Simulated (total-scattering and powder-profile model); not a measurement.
# How far must one measure? G(r) of MnS₂ and the range of Q

MnS₂ (space group Pnnm, No. 58), a = 4.682 Å, b = 5.553 Å and c = 3.258 Å (computed by DFT). G(r) was computed from the structure for X-rays, with the data cut at Q = 8, 12 and 18 Å⁻¹.

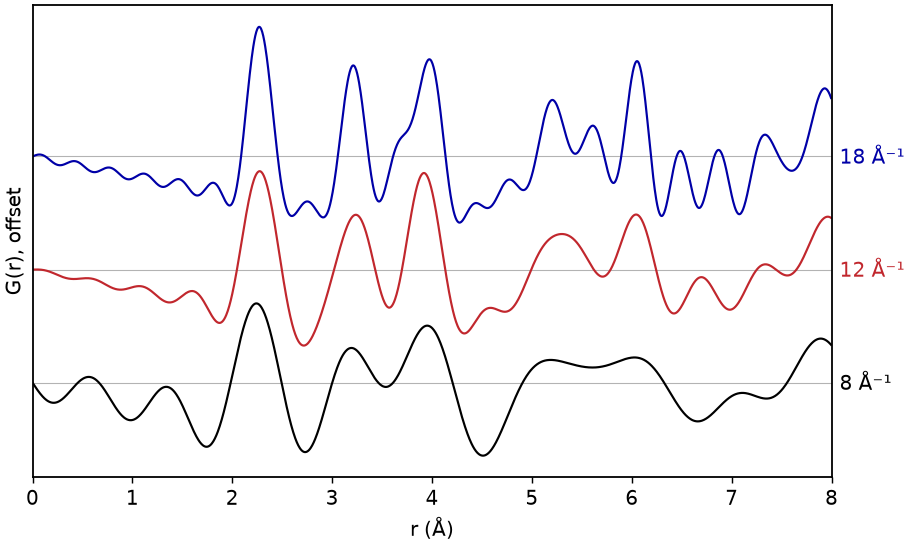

Two distances can be told apart only if they differ by about π/Q_max, which is 0.39 Å at 8 Å⁻¹ and 0.17 Å at 18 Å⁻¹. Thermal motion sets another limit: the pairs at the first distance alone give a peak about 0.22 Å wide, however far the data go. The cut also leaves ripples around every peak, with a period of about 2π/Q_max, 0.79 Å in the lowest curve. They are no distances, though they look like small peaks. The structure is taken as given: this run doesn't tell whether it is the form that the compound takes at room conditions.
